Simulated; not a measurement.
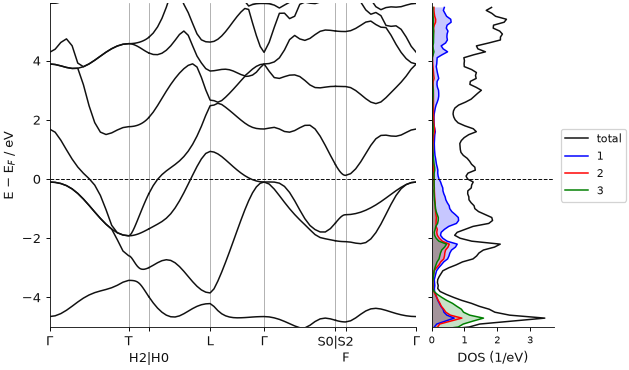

Band structure and density of states. Energies are counted from the Fermi level. The partial curves are projected on Löwdin-orthogonalised atomic shells; they sum to less than the total at higher energies, where shells without a projector contribute.

System: Be3ZnO, space group R3m (No. 160), 5 atoms in the cell.

Method: DFT PBE, scalar-relativistic, plane waves, PAW, no spin polarisation, 12×12×12 k mesh.

Question: The numbered curves are projections. Which is which? The candidates: Be, O, Zn.

Answer: 1 is Be; 2 is Zn; 3 is O.

Question: Metal, semiconductor or insulator?

Answer: A metal: 2 bands cross the Fermi level along this path.

The structure is an invented one, so it need not be a known or stable phase.

The PBE single point behind this (5 atoms in its input) took 3 min on one thread of Intel Xeon at 2.7 GHz, with a peak memory of 0.57 GiB. The host was shared, and the program was a development build.
